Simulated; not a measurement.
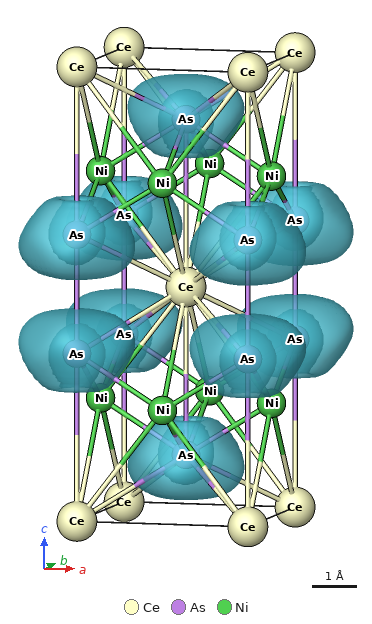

*CeNi₂As₂. Isosurface of the electron localisation function at 0.55 (cyan), seen slightly off an axis. Only the valence region is drawn (cores and ρ < 0.01 e/Å³ removed). Sticks mark near contacts.*

Space group I4/mmm; a structure from a database of computed crystals, not necessarily the ambient phase; the SCF solution may not be the lowest one; no Hubbard U on the f states and no spin–orbit coupling; spin-polarised.

These are results of an electronic-structure code, Kohn-Sham DFT of a periodic cell, BLYP with D4, built-in PAW, not measurements.

> Describe the localisation domains.

The surface consists of four regions wrapped around As (the valence shell of each), counted in one cell of 10 atoms. Any copies at cell faces, edges or corners count once.

Values along the shortest contacts:
Ni–As (2.37 Å): the ELF is about 0.40 at the midpoint. As–As (2.73 Å): the ELF is about 0.45 at the midpoint.

> How are the moments arranged in this solution?

Parallel moments, as they must be, since the calculation's own cell holds one magnetic site; site moments Ce: +0.6 μB (×2) in one cell of 10 atoms.

Cost: the BLYP+D4 cell relaxation behind this (5 atoms in its input) took 2.6 min of wall time on 2 threads of Intel Xeon 6975P-C (Granite Rapids), with a peak memory of 0.83 GiB. The host was shared, so the time is rough. The program was a development build.
